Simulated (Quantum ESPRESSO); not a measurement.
# CaMn2As2: which magnetic order is lowest, part 2 of 2

A self-consistent run ends on one state, which hangs on the start. Several orders of CaMn2As2 are started in Quantum ESPRESSO and their energies compared.

Quantum ESPRESSO 7.5; PBE; plane waves with GBRV 1.5 PBE potentials, no spin-orbit coupling.

So far, absolute magnetization (μB): step 2 (start 1: ferro ++) 5.91.

## Step 3: Run 2, typed as antiferro q=(0,1/2,0) +−−+

This order needs a doubled cell of 10 atoms. The wavevector q is in fractions of the reciprocal vectors of the crystal's primitive cell, as the cells of these inputs are built from it; moments change sign between cells as cos(2π q·R).

pw.in reads:

```
&CONTROL
  calculation = 'scf'
  prefix = 'pwscf'
  outdir = './tmp'
  pseudo_dir = './pseudo'
  disk_io = 'nowf'
/
&SYSTEM
  ibrav = 0
  celldm(1) = 8
  nat = 10
  ntyp = 4
  ecutwfc = 40
  ecutrho = 280
  nbnd = 64
  occupations = 'smearing'
  smearing = 'fd'
  degauss = 0.00367493
  nspin = 2
  starting_magnetization(1) = 0
  starting_magnetization(2) = 0.2333
  starting_magnetization(3) = -0.2333
  starting_magnetization(4) = 0
/
&ELECTRONS
  conv_thr = 2d-08
  electron_maxstep = 150
  mixing_beta = 0.3
/
ATOMIC_SPECIES
Ca     40.0780 ca_pbe_v1.uspp.F.UPF
Mn1    54.9380 mn_pbe_v1.5.uspp.F.UPF
Mn2    54.9380 mn_pbe_v1.5.uspp.F.UPF
As     74.9216 as_pbe_v1.uspp.F.UPF
CELL_PARAMETERS alat
   0.9449428353769    0.0000000000000    0.0000000000000
  -0.9449428354005    1.6366890011138    0.0000000000000
   0.0000000000000    0.0000000000000    1.6524556556542
ATOMIC_POSITIONS crystal
Ca      0.0000000000    0.0000000000    0.0000000000
Ca      0.0000000000    0.5000000000    0.0000000000
Mn1     0.3333333300    0.3333333350    0.6158690000
Mn2     0.3333333300    0.8333333350    0.6158690000
Mn2     0.6666666700    0.1666666650    0.3841310000
Mn1     0.6666666700    0.6666666650    0.3841310000
As      0.6666666700    0.1666666650    0.7290990000
As      0.6666666700    0.6666666650    0.7290990000
As      0.3333333300    0.3333333350    0.2709010000
As      0.3333333300    0.8333333350    0.2709010000
K_POINTS automatic
10 5 6 0 0 0
```

The run is started by

```sh
OMP_NUM_THREADS=1 mpirun -n 4 pw.x -nk 4 -in pw.in > pw.out
```

Output:

```text
[banner, memory and clock lines left out]
Program PWSCF v.7.5 starts

     Message from routine setup:
     using ibrav=0 with symmetry is DISCOURAGED, use correct ibrav instead

     bravais-lattice index     =            0
     lattice parameter (alat)  =       8.0000  a.u.
     unit-cell volume          =    1308.4932 (a.u.)^3
     number of atoms/cell      =           10
     number of atomic types    =            4
     number of electrons       =       100.00
     number of Kohn-Sham states=           64
     kinetic-energy cutoff     =      40.0000  Ry
     charge density cutoff     =     280.0000  Ry
     scf convergence threshold =      2.0E-08
     mixing beta               =       0.3000
     number of iterations used =            8  plain     mixing
     Exchange-correlation= SLA  PW   PBE  PBE
                           (   1   4   3   4   0   0   0)

     celldm(1)=   8.000000  celldm(2)=   0.000000  celldm(3)=   0.000000
     celldm(4)=   0.000000  celldm(5)=   0.000000  celldm(6)=   0.000000

     crystal axes: (cart. coord. in units of alat)
               a(1) = (   0.944943   0.000000   0.000000 )
               a(2) = (  -0.944943   1.636689   0.000000 )
               a(3) = (   0.000000   0.000000   1.652456 )

     reciprocal axes: (cart. coord. in units 2 pi/alat)
               b(1) = (  1.058265  0.610990 -0.000000 )
               b(2) = (  0.000000  0.610990  0.000000 )
               b(3) = (  0.000000 -0.000000  0.605160 )

     PseudoPot. # 1 for Ca read from file:
     ca_pbe_v1.uspp.F.UPF
     Pseudo is Ultrasoft + core correction, Zval = 10.0

     PseudoPot. # 2 for Mn read from file:
     mn_pbe_v1.5.uspp.F.UPF
     Pseudo is Ultrasoft + core correction, Zval = 15.0

     PseudoPot. # 3 for Mn read from file:
     mn_pbe_v1.5.uspp.F.UPF
     Pseudo is Ultrasoft + core correction, Zval = 15.0

     PseudoPot. # 4 for As read from file:
     as_pbe_v1.uspp.F.UPF
     Pseudo is Ultrasoft + core correction, Zval =  5.0

     atomic species   valence    mass     pseudopotential
     Ca               10.00    40.07800     Ca( 1.00)
     Mn1              15.00    54.93800     Mn( 1.00)
     Mn2              15.00    54.93800     Mn( 1.00)
     As                5.00    74.92160     As( 1.00)

     Starting magnetic structure
     atomic species   magnetization
     Ca              0.000
     Mn1             0.233
     Mn2            -0.233
     As              0.000

      4 Sym. Ops., with inversion, found

   Cartesian axes

     site n.     atom                  positions (alat units)
         1        Ca     tau(   1) = (   0.0000000   0.0000000   0.0000000  )
         2        Ca     tau(   2) = (  -0.4724714   0.8183445   0.0000000  )
         3        Mn1    tau(   3) = (  -0.0000000   0.5455630   1.0176962  )
         4        Mn2    tau(   4) = (  -0.4724714   1.3639075   1.0176962  )
         5        Mn2    tau(   5) = (   0.4724714   0.2727815   0.6347594  )
         6        Mn1    tau(   6) = (   0.0000000   1.0911260   0.6347594  )
         7        As     tau(   7) = (   0.4724714   0.2727815   1.2048038  )
         8        As     tau(   8) = (   0.0000000   1.0911260   1.2048038  )
         9        As     tau(   9) = (  -0.0000000   0.5455630   0.4476519  )
        10        As     tau(  10) = (  -0.4724714   1.3639075   0.4476519  )

     number of k points=    96  Fermi-Dirac smearing, width (Ry)=  0.0037
                       cart. coord. in units 2pi/alat
        k(    1) = (   0.0000000   0.0000000   0.0000000), wk =   0.0033333
        k(    2) = (   0.0000000   0.0000000   0.1008600), wk =   0.0066667
        k(    3) = (   0.0000000   0.0000000   0.2017200), wk =   0.0066667
        k(    4) = (   0.0000000   0.0000000  -0.3025800), wk =   0.0033333
        k(    5) = (   0.0000000   0.1221979   0.0000000), wk =   0.0066667
        [... 91 further k-points ...]

     Dense  grid:   103499 G-vectors     FFT dimensions: (  45,  81,  72)

     Smooth grid:    44787 G-vectors     FFT dimensions: (  32,  64,  54)

     Check: negative core charge=   -0.000021
     Generating pointlists ...
     new r_m :   0.2911 (alat units)  2.3289 (a.u.) for type    1
     new r_m :   0.2351 (alat units)  1.8811 (a.u.) for type    2
     new r_m :   0.2351 (alat units)  1.8811 (a.u.) for type    3
     new r_m :   0.2351 (alat units)  1.8811 (a.u.) for type    4

     Initial potential from superposition of free atoms

     starting charge      97.9878, renormalised to     100.0000
     Starting wfcs are   88 randomized atomic wfcs

     Self-consistent Calculation

     iteration #  1     ecut=    40.00 Ry     beta= 0.30
     Davidson diagonalization with overlap
     ethr =  1.00E-02,  avg # of iterations =  2.0

     total energy              =   -1155.65766080 Ry
     estimated scf accuracy    <       2.25176334 Ry

     total magnetization       =    -0.00 Bohr mag/cell
     absolute magnetization    =    13.39 Bohr mag/cell

     iteration #  2     ecut=    40.00 Ry     beta= 0.30
     Davidson diagonalization with overlap
     ethr =  2.25E-03,  avg # of iterations =  2.6

     total energy              =   -1155.88854835 Ry
     estimated scf accuracy    <       1.29954899 Ry

     total magnetization       =     0.00 Bohr mag/cell
     absolute magnetization    =    12.91 Bohr mag/cell

     [... further iterations left out ...]

     iteration # 18     ecut=    40.00 Ry     beta= 0.30
     Davidson diagonalization with overlap
     ethr =  1.03E-10,  avg # of iterations =  2.0

     total energy              =   -1156.15388988 Ry
     estimated scf accuracy    <       0.00000002 Ry

     total magnetization       =     0.00 Bohr mag/cell
     absolute magnetization    =    14.86 Bohr mag/cell

     iteration # 19     ecut=    40.00 Ry     beta= 0.30
     Davidson diagonalization with overlap
     ethr =  2.25E-11,  avg # of iterations =  3.9

     Magnetic moment per site  (integrated on atomic sphere of radius R)
     atom   1 (R=0.291)  charge=  8.3942  magn=  0.0014
     atom   2 (R=0.291)  charge=  8.3941  magn= -0.0014
     atom   3 (R=0.235)  charge= 13.0799  magn=  3.2553
     atom   4 (R=0.235)  charge= 13.0795  magn= -3.2552
     atom   5 (R=0.235)  charge= 13.0795  magn= -3.2552
     atom   6 (R=0.235)  charge= 13.0799  magn=  3.2553
     atom   7 (R=0.235)  charge=  2.7155  magn= -0.0064
     atom   8 (R=0.235)  charge=  2.7157  magn=  0.0065
     atom   9 (R=0.235)  charge=  2.7157  magn=  0.0065
     atom  10 (R=0.235)  charge=  2.7155  magn= -0.0064

     End of self-consistent calculation

     Number of k-points >= 100: set verbosity='high' to print the bands.

     the Fermi energy is     9.9654 ev

!    total energy              =   -1156.15388990 Ry
     estimated scf accuracy    <          1.7E-09 Ry
     smearing contrib. (-TS)   =      -0.00232358 Ry
     internal energy E=F+TS    =   -1156.15156632 Ry

     The total energy is F=E-TS. E is the sum of the following terms:
     one-electron contribution =    -704.88426741 Ry
     hartree contribution      =     386.26275361 Ry
     xc contribution           =    -257.38107312 Ry
     ewald contribution        =    -580.14897939 Ry

     total magnetization       =     0.00 Bohr mag/cell
     absolute magnetization    =    14.86 Bohr mag/cell

     convergence has been achieved in  19 iterations
```

It took 7.4 min on 4 MPI ranks of Intel Xeon 6975P-C (Granite Rapids), shared host; peak memory 1.9 GiB.

Spin moment in the atom's sphere by atom:

```tsv
atom	spin moment in the atom's sphere (μB)
Ca1	0.00
Ca2	0.00
Mn3	3.26
Mn4	-3.26
Mn5	-3.26
Mn6	3.26
As7	-0.01
As8	0.01
As9	0.01
As10	-0.01
```

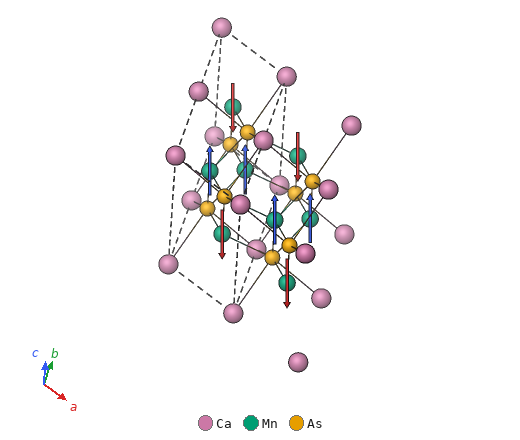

Spin moment in the atom's sphere as arrows, the longest 3.26 μB. Up and down stand for the sign. Arrows give size and sign along the axis of quantisation, drawn up and down the page. The two directions have two colours. Bonds to atoms that aren't drawn are left out. 2×1×1 cells are drawn. Some periodic images of atoms are drawn too.

This step gave:

```yaml
smearing_term_ts: 0.03161 eV
magnetization: 0 μB
absolute_magnetization: 14.86 μB
final_state: antiferromagnetic
```

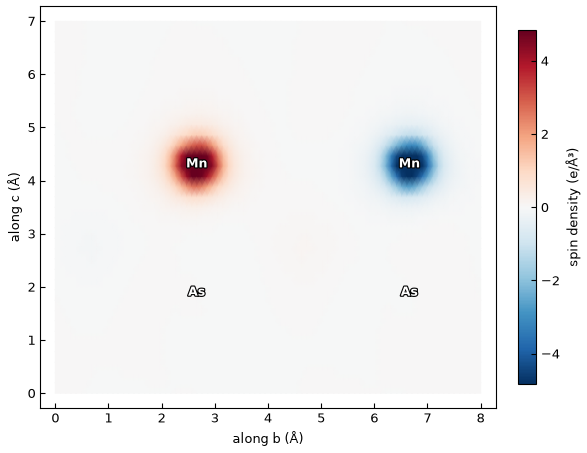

Spin density in the bc plane at fractional x = 0.333, with atoms of Mn and As within 0.2 Å of it.

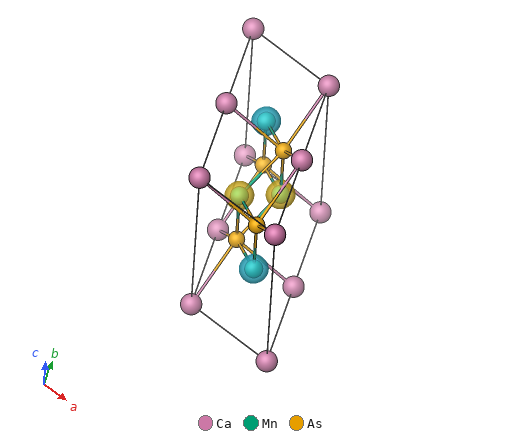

Surfaces of spin density = ±1.2 e/Å³, which hold about 50 % of the integral of its size. The two colours are the two signs. Bonds to atoms that aren't drawn are left out.

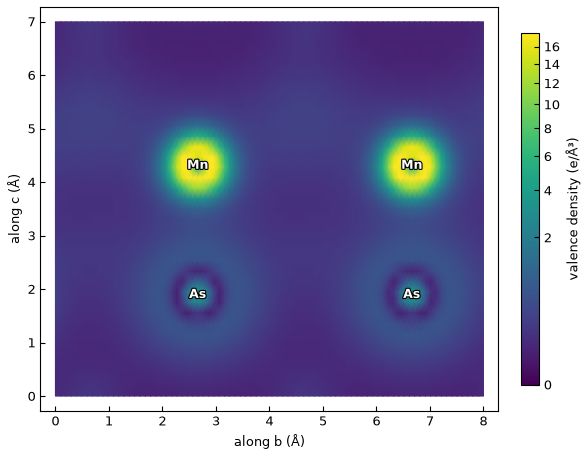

Valence density in the bc plane at fractional x = 0.333, with atoms of Mn and As within 0.2 Å of it. It is the smooth field of the valence electrons, not physical close to the nuclei. The colour scale is stretched toward low values.

## Step 4: Run 3, typed as antiferro +−

pw.in reads:

```
&CONTROL
  calculation = 'scf'
  prefix = 'pwscf'
  outdir = './tmp'
  pseudo_dir = './pseudo'
  disk_io = 'nowf'
/
&SYSTEM
  ibrav = 0
  celldm(1) = 8
  nat = 5
  ntyp = 4
  ecutwfc = 40
  ecutrho = 280
  nbnd = 34
  occupations = 'smearing'
  smearing = 'fd'
  degauss = 0.00367493
  nspin = 2
  starting_magnetization(1) = 0
  starting_magnetization(2) = 0.2333
  starting_magnetization(3) = -0.2333
  starting_magnetization(4) = 0
/
&ELECTRONS
  conv_thr = 1d-08
  electron_maxstep = 150
  mixing_beta = 0.3
/
ATOMIC_SPECIES
Ca     40.0780 ca_pbe_v1.uspp.F.UPF
Mn1    54.9380 mn_pbe_v1.5.uspp.F.UPF
Mn2    54.9380 mn_pbe_v1.5.uspp.F.UPF
As     74.9216 as_pbe_v1.uspp.F.UPF
CELL_PARAMETERS alat
   0.9449428353769    0.0000000000000    0.0000000000000
  -0.4724714177002    0.8183445005569    0.0000000000000
   0.0000000000000    0.0000000000000    1.6524556556542
ATOMIC_POSITIONS crystal
Ca      0.0000000000    0.0000000000    0.0000000000
Mn1     0.3333333300    0.6666666700    0.6158690000
Mn2     0.6666666700    0.3333333300    0.3841310000
As      0.6666666700    0.3333333300    0.7290990000
As      0.3333333300    0.6666666700    0.2709010000
K_POINTS automatic
10 10 6 0 0 0
```

Output:

```text
     [... lines left out ...]
Program PWSCF v.7.5 starts
     [... lines left out ...]
     number of atoms/cell      =            5
     [... lines left out ...]
     number of electrons       =        50.00
     number of Kohn-Sham states=           34
     kinetic-energy cutoff     =      40.0000  Ry
     charge density cutoff     =     280.0000  Ry
     scf convergence threshold =      1.0E-08
     [... lines left out ...]
      6 Sym. Ops. (no inversion) found
     [... lines left out ...]
     number of k points=    72  Fermi-Dirac smearing, width (Ry)=  0.0037
     [... lines left out ...]
     iteration # 16     ecut=    40.00 Ry     beta= 0.30
     [... lines left out ...]
     Magnetic moment per site  (integrated on atomic sphere of radius R)
     atom   1 (R=0.291)  charge=  8.3936  magn=  0.0000
     atom   2 (R=0.235)  charge= 13.0780  magn=  3.2036
     atom   3 (R=0.235)  charge= 13.0780  magn= -3.2036
     atom   4 (R=0.235)  charge=  2.7107  magn= -0.0135
     atom   5 (R=0.235)  charge=  2.7107  magn=  0.0135
     [... lines left out ...]
     the Fermi energy is    10.1469 ev
!    total energy              =    -578.08806750 Ry
     estimated scf accuracy    <          1.6E-09 Ry
     smearing contrib. (-TS)   =      -0.00162385 Ry
     [... lines left out ...]
     total magnetization       =     0.00 Bohr mag/cell
     absolute magnetization    =     7.40 Bohr mag/cell
     convergence has been achieved in  16 iterations
```

It took 77 s on 4 MPI ranks; peak memory 0.74 GiB; 5.1 min of CPU time.

Spin moment in the atom's sphere by atom:

```tsv
atom	spin moment in the atom's sphere (μB)
Ca1	0.00
Mn2	3.20
Mn3	-3.20
As4	-0.01
As5	0.01
```

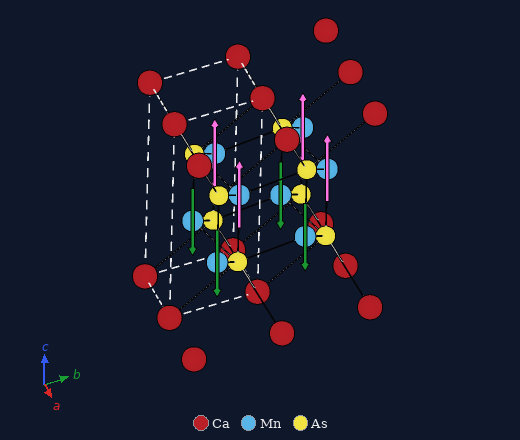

Spin moment in the atom's sphere as arrows, the longest 3.20 μB. Up and down stand for the sign. Arrows give size and sign along the axis of quantisation, drawn up and down the page. The two directions have two colours. Bonds to atoms that aren't drawn are left out. 2×2×1 cells are drawn. Some periodic images of atoms are drawn too.

This step gave:

```
smearing term TS       : 0.02209 eV
magnetization          : 0 μB
absolute magnetization : 7.399 μB
final state            : antiferromagnetic
```

## Step 5: Run 4, typed as antiferro q=(0,1/2,0) +−+−

This order needs a doubled cell of 10 atoms.

pw.in reads:

```
&CONTROL
  calculation = 'scf'
  prefix = 'pwscf'
  outdir = './tmp'
  pseudo_dir = './pseudo'
  disk_io = 'nowf'
/
&SYSTEM
  ibrav = 0
  celldm(1) = 8
  nat = 10
  ntyp = 4
  ecutwfc = 40
  ecutrho = 280
  nbnd = 64
  occupations = 'smearing'
  smearing = 'fd'
  degauss = 0.00367493
  nspin = 2
  starting_magnetization(1) = 0
  starting_magnetization(2) = 0.2333
  starting_magnetization(3) = -0.2333
  starting_magnetization(4) = 0
/
&ELECTRONS
  conv_thr = 2d-08
  electron_maxstep = 150
  mixing_beta = 0.3
/
ATOMIC_SPECIES
Ca     40.0780 ca_pbe_v1.uspp.F.UPF
Mn1    54.9380 mn_pbe_v1.5.uspp.F.UPF
Mn2    54.9380 mn_pbe_v1.5.uspp.F.UPF
As     74.9216 as_pbe_v1.uspp.F.UPF
CELL_PARAMETERS alat
   0.9449428353769    0.0000000000000    0.0000000000000
  -0.9449428354005    1.6366890011138    0.0000000000000
   0.0000000000000    0.0000000000000    1.6524556556542
ATOMIC_POSITIONS crystal
Ca      0.0000000000    0.0000000000    0.0000000000
Ca      0.0000000000    0.5000000000    0.0000000000
Mn1     0.3333333300    0.3333333350    0.6158690000
Mn2     0.3333333300    0.8333333350    0.6158690000
Mn1     0.6666666700    0.1666666650    0.3841310000
Mn2     0.6666666700    0.6666666650    0.3841310000
As      0.6666666700    0.1666666650    0.7290990000
As      0.6666666700    0.6666666650    0.7290990000
As      0.3333333300    0.3333333350    0.2709010000
As      0.3333333300    0.8333333350    0.2709010000
K_POINTS automatic
10 5 6 0 0 0
```

Output:

```text
     [... lines left out ...]
Program PWSCF v.7.5 starts
     [... lines left out ...]
     number of atoms/cell      =           10
     [... lines left out ...]
     number of electrons       =       100.00
     number of Kohn-Sham states=           64
     kinetic-energy cutoff     =      40.0000  Ry
     charge density cutoff     =     280.0000  Ry
     scf convergence threshold =      2.0E-08
     [... lines left out ...]
      4 Sym. Ops., with inversion, found ( 2 have fractional translation)
     [... lines left out ...]
     number of k points=    96  Fermi-Dirac smearing, width (Ry)=  0.0037
     [... lines left out ...]
     iteration # 15     ecut=    40.00 Ry     beta= 0.30
     [... lines left out ...]
     Magnetic moment per site  (integrated on atomic sphere of radius R)
     atom   1 (R=0.291)  charge=  8.3958  magn=  0.0000
     atom   2 (R=0.291)  charge=  8.3958  magn=  0.0000
     atom   3 (R=0.235)  charge= 13.0914  magn=  2.9788
     atom   4 (R=0.235)  charge= 13.0914  magn= -2.9788
     atom   5 (R=0.235)  charge= 13.0914  magn=  2.9788
     atom   6 (R=0.235)  charge= 13.0914  magn= -2.9788
     atom   7 (R=0.235)  charge=  2.6994  magn= -0.0294
     atom   8 (R=0.235)  charge=  2.6994  magn=  0.0294
     atom   9 (R=0.235)  charge=  2.6994  magn= -0.0294
     atom  10 (R=0.235)  charge=  2.6994  magn=  0.0294
     [... lines left out ...]
     the Fermi energy is     9.8570 ev
!    total energy              =   -1156.12793892 Ry
     estimated scf accuracy    <       0.00000002 Ry
     smearing contrib. (-TS)   =      -0.00428778 Ry
     [... lines left out ...]
     total magnetization       =     0.00 Bohr mag/cell
     absolute magnetization    =    13.66 Bohr mag/cell
     convergence has been achieved in  15 iterations
```

The job ended after 7.1 min (4 MPI ranks; peak memory 1.9 GiB).

Read from the output:

```yaml
smearing_term_ts: 0.05834 eV
magnetization: 0 μB
absolute_magnetization: 13.66 μB
final_state: antiferromagnetic
largest_moment: 2.979 μB
```

## Step 6: Run 5, typed as no spin polarisation

pw.in reads:

```
&CONTROL
  calculation = 'scf'
  prefix = 'pwscf'
  outdir = './tmp'
  pseudo_dir = './pseudo'
  disk_io = 'nowf'
/
&SYSTEM
  ibrav = 0
  celldm(1) = 8
  nat = 5
  ntyp = 3
  ecutwfc = 40
  ecutrho = 280
  nbnd = 34
  occupations = 'smearing'
  smearing = 'fd'
  degauss = 0.00367493
/
&ELECTRONS
  conv_thr = 1d-08
  electron_maxstep = 150
  mixing_beta = 0.3
/
ATOMIC_SPECIES
Ca     40.0780 ca_pbe_v1.uspp.F.UPF
Mn     54.9380 mn_pbe_v1.5.uspp.F.UPF
As     74.9216 as_pbe_v1.uspp.F.UPF
CELL_PARAMETERS alat
   0.9449428353769    0.0000000000000    0.0000000000000
  -0.4724714177002    0.8183445005569    0.0000000000000
   0.0000000000000    0.0000000000000    1.6524556556542
ATOMIC_POSITIONS crystal
Ca      0.0000000000    0.0000000000    0.0000000000
Mn      0.3333333300    0.6666666700    0.6158690000
Mn      0.6666666700    0.3333333300    0.3841310000
As      0.6666666700    0.3333333300    0.7290990000
As      0.3333333300    0.6666666700    0.2709010000
K_POINTS automatic
10 10 6 0 0 0
```

Output:

```text
     [... lines left out ...]
Program PWSCF v.7.5 starts
     [... lines left out ...]
     number of atoms/cell      =            5
     [... lines left out ...]
     number of electrons       =        50.00
     number of Kohn-Sham states=           34
     kinetic-energy cutoff     =      40.0000  Ry
     charge density cutoff     =     280.0000  Ry
     scf convergence threshold =      1.0E-08
     [... lines left out ...]
     12 Sym. Ops., with inversion, found
     [... lines left out ...]
     number of k points=    72  Fermi-Dirac smearing, width (Ry)=  0.0037
     [... lines left out ...]
     iteration # 12     ecut=    40.00 Ry     beta= 0.30
     [... lines left out ...]
     the Fermi energy is     9.7181 ev
!    total energy              =    -577.98597325 Ry
     estimated scf accuracy    <          8.3E-09 Ry
     smearing contrib. (-TS)   =      -0.00547850 Ry
     [... lines left out ...]
     convergence has been achieved in  12 iterations
```

It took 30 s on 4 MPI ranks; peak memory 0.48 GiB; 2 min of CPU time.

Read from the output:

| Item | Value |
| --- | --- |
| smearing term TS | 0.07454 eV |
| final state | non-magnetic (no spin polarisation) |

## Step 7: Energies of the orders

An order is kept where moments of 0.15 μB or more survive with the typed signs; meshes match where a doubled cell samples the same k points as the first cell.

Orders:

```tsv
start	final state	typed order kept	energy over the lowest (meV a seeded atom)	largest site moment (μB)	net moment (μB a cell of the first run)	mesh matched	CPU time (s)
ferro ++	ferromagnetic	yes	213.7	2.548	5.285	yes	251.8
antiferro q=(0,1/2,0) +--+	antiferromagnetic	yes	75.67	3.255	0	yes	1785
antiferro +-	antiferromagnetic	yes	0	3.204	0	yes	306.1
antiferro q=(0,1/2,0) +-+-	antiferromagnetic	yes	163.9	2.979	0	yes	1702
no spin polarisation	non-magnetic	-	694.5	0	0	yes	117.3
```

## Step 8: Summary of results

* lowest state found: antiferromagnetic (from antiferro +-)
* largest site moment: 3.20 μB
* next state with moments: antiferromagnetic, 75.7 meV a seeded atom higher
* state without moments: 695 meV a seeded atom higher

What this shows: Only these 5 starts were compared; other wavevectors, canted and longer-period orders were not.

[Logs and program files are shortened in this print: banners, set-up blocks, solver, clock and traceback lines can be left out without a mark of their own.]

[Logs are printed without paths, hosts, clocks, repeated set-up lines and the standing remarks that a program may print on its own settings, such as how far it seeks lower states.]

[Hosts, paths, dates, database ids (printed as entryN), source tags and the programs' standing remarks are cut or masked in the printed files.]

[Where a cell is said to come from a database of computed structures, the database is the Materials Project.]
